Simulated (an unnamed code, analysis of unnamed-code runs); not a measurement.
# Preparing SrMgF4 (Cmc2_1) as a host crystal, part 2 of 2

Aim: the runs on the perfect crystal SrMgF4 (Cmc2_1) that a defect calculation needs first.

unnamed code; plane-wave PAW DFT, PBEsol; single point of the host's primitive cell on a dense mesh (the session's first sound run).

So far: The structure; Primitive cell on a dense mesh; Self-consistent run; Defect free supercell relaxed from its symmetric sites.

### Step 5. Defect free supercell relaxed from displaced atoms

This step: plane-wave PAW DFT, PBEsol; relaxation of the defect-free supercell from random displacements, a test of the host's stability (unnamed code).

pristine.rattled/input.yaml reads:

```yaml
crystal:
  lattice:
    - [7.8590821163, 0.0, 0.0]
    - [0.0, 0.0, -5.6054436945]
    - [-1.9647705291, 7.240989046, 0.0]
  atoms:
    - { symbol: Sr, position: [0.3298903996, 0.9607177415, 0.3195615986] }
    - { symbol: Sr, position: [0.1701096004, 0.4607177415, 0.6804384014] }
    - { symbol: Mg, position: [0.0419932118, 0.4050746912, 0.1679728471] }
    - { symbol: Mg, position: [0.4580067882, 0.9050746912, 0.8320271529] }
    - { symbol: F, position: [0.0806917875, 0.691831792, 0.32276715] }
    - { symbol: F, position: [0.4193082125, 0.191831792, 0.67723285] }
    - { symbol: F, position: [0.4823765501, 0.5663568808, 0.9295062003] }
    - { symbol: F, position: [0.0176234499, 0.0663568808, 0.0704937997] }
    - { symbol: F, position: [0.101067264, 0.2127722178, 0.4042690559] }
    - { symbol: F, position: [0.398932736, 0.7127722178, 0.5957309441] }
    - { symbol: F, position: [0.2929141262, 0.3802656768, 0.1716565046] }
    - { symbol: F, position: [0.2070858738, 0.8802656768, 0.8283434954] }
    - { symbol: Sr, position: [0.8298903996, 0.9607177415, 0.3195615986] }
    - { symbol: Sr, position: [0.6701096004, 0.4607177415, 0.6804384014] }
    - { symbol: Mg, position: [0.5419932118, 0.4050746912, 0.1679728471] }
    - { symbol: Mg, position: [0.9580067882, 0.9050746912, 0.8320271529] }
    - { symbol: F, position: [0.5806917875, 0.691831792, 0.32276715] }
    - { symbol: F, position: [0.9193082125, 0.191831792, 0.67723285] }
    - { symbol: F, position: [0.9823765501, 0.5663568808, 0.9295062003] }
    - { symbol: F, position: [0.5176234499, 0.0663568808, 0.0704937997] }
    - { symbol: F, position: [0.601067264, 0.2127722178, 0.4042690559] }
    - { symbol: F, position: [0.898932736, 0.7127722178, 0.5957309441] }
    - { symbol: F, position: [0.7929141262, 0.3802656768, 0.1716565046] }
    - { symbol: F, position: [0.7070858738, 0.8802656768, 0.8283434954] }
basis:
  ecutwfc: 420
  xc_grid: 2
hamiltonian:
  xc: pbesol
kpoints:
  mp_grid: { grid: [1, 1, 1] }
scf:
  occupations: { method: fermi_dirac, width: 0.01 }
  max_iter: 80
output:
  forces: true
relax:
  f_tol: 0.01
  max_steps: 120
  random_displacement: { amplitude: 0.08, seed: 57 }
checkpoint:
  write: "../pristine.rattled.run"
  compress: false
  write_wavefunctions: false
  write_every: 100000
```

Run with:

```bash
$ dft run input.yaml --threads 4 --pin off --max-ram 7536MiB --backend cpu --events-out ev --progress --plain --runs-dir out
```

Numbers of over 12 decimals in the logs are rounded to 6 here.

The program printed:

```text
[...]
Crystal: 24 atoms, lattice volume = 318.992 Å³
Basis set: ecut = 420 eV, 6245 PW (Γ), exchange–correlation on 108×80×108 points (8 copies of the dense FFT grid, shifted against one another)
Bands: 120, of which v1, the nominal top of the filled ones, is band 96 counted from 1 (95 counted from 0)
Symmetry: 1 space group operations
k-points: 1
[...]
SCF iter   1: F=—  HF=-34467.638325 eV  |F-HF|=—  |Δ(HF+E_count)|=         —  Δρ=1.25e-2  dr2=2.87e-1  ethr=1.77e-3  ⟨swp⟩=8.0  Hψ=596  notcnv=0  defer=2
[...]
SCF iter   6: F=-34467.559943 eV  HF=-34467.559942 eV  |F-HF|=9.80e-7  |Δ(HF+E_count)|=   4.33e-6  Δρ=2.90e-5  dr2=1.61e-6  ethr=1.30e-9  ⟨swp⟩=5.0  Hψ=453  notcnv=0
SCF 1 converged in 6 iterations: F = -34467.559943 eV  dr2 = 1.61e-6
[...]
relax step   1: F+E_penalty+E_count = -34467.55994339 eV  Δ(F+E_penalty+E_count) = +0.000e0 eV  max|allowed force component| = 1.583e0 eV/Å  Δτ_max = 0.0000 Å  (6 SCF iters, dr2 threshold 2.50e-6 eV, accepted)
[...]
relax step   2: F+E_penalty+E_count = -34467.90174483 eV  Δ(F+E_penalty+E_count) = -3.418e-1 eV  max|allowed force component| = 1.145e0 eV/Å  Δτ_max = 0.1527 Å  (7 SCF iters, dr2 threshold 1.00e-4 eV, accepted)
relax step   3: F+E_penalty+E_count = -34468.23472677 eV  Δ(F+E_penalty+E_count) = -3.330e-1 eV  max|allowed force component| = 9.425e-2 eV/Å  Δτ_max = 0.0993 Å  (6 SCF iters, dr2 threshold 8.19e-5 eV, accepted)
relax step   4: F+E_penalty+E_count = -34468.24506470 eV  Δ(F+E_penalty+E_count) = -1.034e-2 eV  max|allowed force component| = 1.381e-2 eV/Å  Δτ_max = 0.0283 Å  (6 SCF iters, dr2 threshold 5.55e-7 eV, accepted)
SCF iter   1: F=—  HF=-34468.245299 eV  |F-HF|=—  |Δ(HF+E_count)|=         —  Δρ=4.65e-4  dr2=3.92e-4  ethr=1.64e-6  ⟨swp⟩=4.0  Hψ=238  notcnv=0  defer=18
[...]
SCF iter   5: F=-34468.245202 eV  HF=-34468.245202 eV  |F-HF|=2.43e-8  |Δ(HF+E_count)|=   1.14e-7  Δρ=3.97e-6  dr2=4.13e-8  ethr=5.21e-11  ⟨swp⟩=3.0  Hψ=477  notcnv=0
SCF 5 converged in 5 iterations: F = -34468.245202 eV  dr2 = 4.13e-8
relax step   5: F+E_penalty+E_count = -34468.24520195 eV  Δ(F+E_penalty+E_count) = -1.372e-4 eV  max|allowed force component| = 6.557e-3 eV/Å  Δτ_max = 0.0061 Å  (5 SCF iters, accepted)
SCF converged after 5 iterations
Free energy (F): -34468.245202 eV
[...]
Internal energy: -34468.245202 eV  (E = F + TS)
E sigma→0 (E₀):  -34468.245202 eV
Fermi energy:    6.407305 eV
[...]
--- Forces (eV/Å), atoms counted from 1 ---
  atom   1  Sr    -0.00187734     0.00078563     0.00128843
  atom   2  Sr     0.00197288    -0.00170707     0.00191731
  atom   3  Mg     0.00132257     0.00015021    -0.00238646
  atom   4  Mg    -0.00042029    -0.00372547    -0.00250927
  atom   5  F      0.00204256    -0.00132099    -0.00289717
  atom   6  F     -0.00355037     0.00217040    -0.00168340
  atom   7  F      0.00103823     0.00016367     0.00078387
  atom   8  F     -0.00037279     0.00080621    -0.00063325
  atom   9  F      0.00554977     0.00083591     0.00101856
  atom  10  F     -0.00655926     0.00138887    -0.00096446
  atom  11  F     -0.00063323     0.00194659     0.00222438
  atom  12  F      0.00083962    -0.00094095     0.00200676
  atom  13  Sr    -0.00191357    -0.00169636     0.00424868
  atom  14  Sr     0.00402212    -0.00014504     0.00224059
  atom  15  Mg    -0.00027643     0.00217878    -0.00215209
  atom  16  Mg    -0.00077702    -0.00200561    -0.00195619
  atom  17  F      0.00056669    -0.00230331    -0.00297003
  atom  18  F      0.00001342     0.00351363    -0.00093284
  atom  19  F      0.00100685     0.00076047    -0.00052029
  atom  20  F     -0.00032169    -0.00089657    -0.00026664
  atom  21  F      0.00073957    -0.00206924     0.00056939
  atom  22  F     -0.00239525     0.00066678    -0.00052601
  atom  23  F     -0.00084897     0.00059256     0.00069919
  atom  24  F      0.00077390     0.00100178     0.00320405
  max |Σ_I F_I| component: 1.97e-4 eV/Å
--- Relaxed structure (5 steps of the walk, 5 accepted, 0 SCFs on fresh bases) ---
  F+E_penalty+E_count = -34468.24520195 eV   max|allowed force component| = 6.557e-3 eV/Å
  atoms:
    - { symbol: Sr, position: [0.330971, 0.958658, 0.319897] }
    - { symbol: Sr, position: [0.171740, 0.458690, 0.682046] }
    - { symbol: Mg, position: [0.042326, 0.399758, 0.165185] }
    - { symbol: Mg, position: [0.460364, 0.899765, 0.836800] }
    - { symbol: F, position: [0.079634, 0.687817, 0.314766] }
    - { symbol: F, position: [0.423007, 0.187800, 0.687182] }
    - { symbol: F, position: [0.482765, 0.558538, 0.924825] }
    - { symbol: F, position: [0.020055, 0.058483, 0.077092] }
    - { symbol: F, position: [0.103716, 0.214289, 0.408340] }
    - { symbol: F, position: [0.399074, 0.714165, 0.593543] }
    - { symbol: F, position: [0.291856, 0.372325, 0.163279] }
    - { symbol: F, position: [0.210797, 0.872121, 0.838526] }
    - { symbol: Sr, position: [0.831129, 0.959044, 0.320474] }
    - { symbol: Sr, position: [0.671586, 0.458878, 0.681723] }
    - { symbol: Mg, position: [0.542404, 0.399733, 0.165209] }
    - { symbol: Mg, position: [0.960289, 0.899722, 0.836723] }
    - { symbol: F, position: [0.579841, 0.687611, 0.315092] }
    - { symbol: F, position: [0.922903, 0.187549, 0.686690] }
    - { symbol: F, position: [0.982345, 0.558304, 0.924680] }
    - { symbol: F, position: [0.520134, 0.058336, 0.077281] }
    - { symbol: F, position: [0.603423, 0.214139, 0.408392] }
    - { symbol: F, position: [0.899266, 0.713987, 0.593618] }
    - { symbol: F, position: [0.791967, 0.372019, 0.163816] }
    - { symbol: F, position: [0.710689, 0.872427, 0.838016] }
```

Wall time 4.9 s (4 threads of Intel Xeon Platinum 8259CL at 2.50GHz (Skylake/Cascade Lake), shared host); peak memory 0.58 GiB.

The steps of the relaxation:

```csv
step,energy less that of the first step (eV),largest force component (eV/Å)
1,0.0000,1.5830
2,-0.3418,1.1450
3,-0.6748,0.0942
4,-0.6851,0.0138
5,-0.6853,0.0066
```

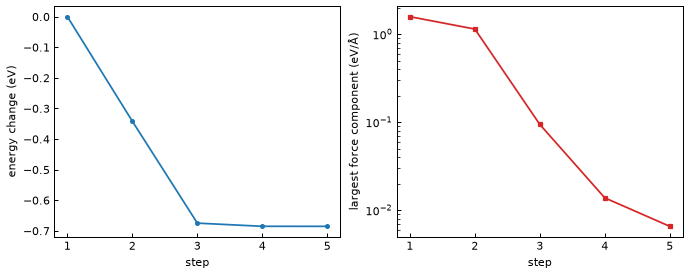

Energy and largest force along the relaxation.

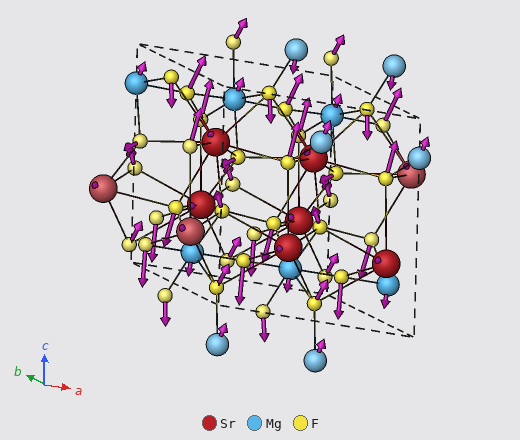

Displacements in the relaxation from the typed sites, exaggerated, the mean shift taken out; the longest in the cell stands for 0.07 Å. Some periodic images of atoms are drawn too.

The atoms that moved most (Å, from the sites as typed, ahead of the random displacement, the mean shift of all atoms taken out):

```csv
atom,dx,dy,dz,length
F11,-0.001,-0.068,0.020,0.071
F12,0.000,0.067,0.021,0.070
F23,-0.001,-0.064,0.022,0.067
F24,0.001,0.063,0.020,0.066
F6,0.001,0.065,-0.002,0.065
F5,-0.001,-0.065,-0.002,0.065
F17,0.000,-0.063,-0.001,0.063
F18,0.001,0.061,0.000,0.061
```

The relaxed structure:

```xyz
24
Lattice="7.8591 0.0000 0.0000 0.0000 0.0000 -5.6054 -1.9648 7.2410 0.0000" Properties=species:S:1:pos:R:3 pbc="T T T"
Sr    1.9726    2.3164   -5.3737
Sr    0.0097    4.9387   -2.5712
Mg    0.0081    1.1961   -2.2408
Mg    1.9739    6.0593   -5.0436
F     0.0074    2.2792   -3.8555
F     1.9743    4.9759   -1.0527
F     1.9770    6.6966   -3.1309
F     0.0061    0.5582   -0.3278
F     0.0128    2.9568   -1.2012
F     1.9702    4.2978   -4.0032
F     1.9729    1.1823   -2.0870
F     0.0092    6.0718   -4.8886
Sr    5.9022    2.3205   -5.3759
Sr    3.9386    4.9363   -2.5722
Mg    3.9382    1.1963   -2.2407
Mg    5.9030    6.0587   -5.0433
F     3.9379    2.2816   -3.8544
F     5.9040    4.9723   -1.0513
F     5.9035    6.6956   -3.1295
F     3.9359    0.5596   -0.3270
F     3.9400    2.9572   -1.2003
F     5.9011    4.2984   -4.0022
F     5.9023    1.1862   -2.0853
F     3.9389    6.0681   -4.8903
```

The relaxation ends 29 meV an atom lower than the displaced start, with a largest force component of 0.0066 eV/Å.

### Step 6. Outcome

```json
{
  "supercell relaxed in its symmetry less the displaced and relaxed one": "0.000 eV",
  "energy an atom at the zone centre alone less that on the dense mesh": "0.021 eV"
}
```

Step 4: From the first step to the last the energy fell by 0.048 eV, and the largest move was 0.07 Å (F11 and 3 other atoms alike). Step 5: The energy fell by 0.685 eV from the randomly displaced start; against the sites as typed, F11 ends farthest off, by 0.07 Å, once the mean shift is taken out. The displaced cell ends within 0.01 eV of the symmetric one relaxed in its symmetry, so no lower structure shows in this supercell. All at zero temperature.

[Logs are printed without paths, hosts, clocks, repeated set-up lines and the standing remarks that a program may print on its own settings, such as how far it seeks lower states.]

[Hosts, paths, dates, database ids (printed as entryN), source tags and the programs' standing remarks are cut or masked in the printed files.]

[Runs of the host that timed out are not shown.]

[For some hosts the program warned that the k-mesh of the response run may be too coarse for force constants and the static dielectric constant; such warnings are not always shown.]
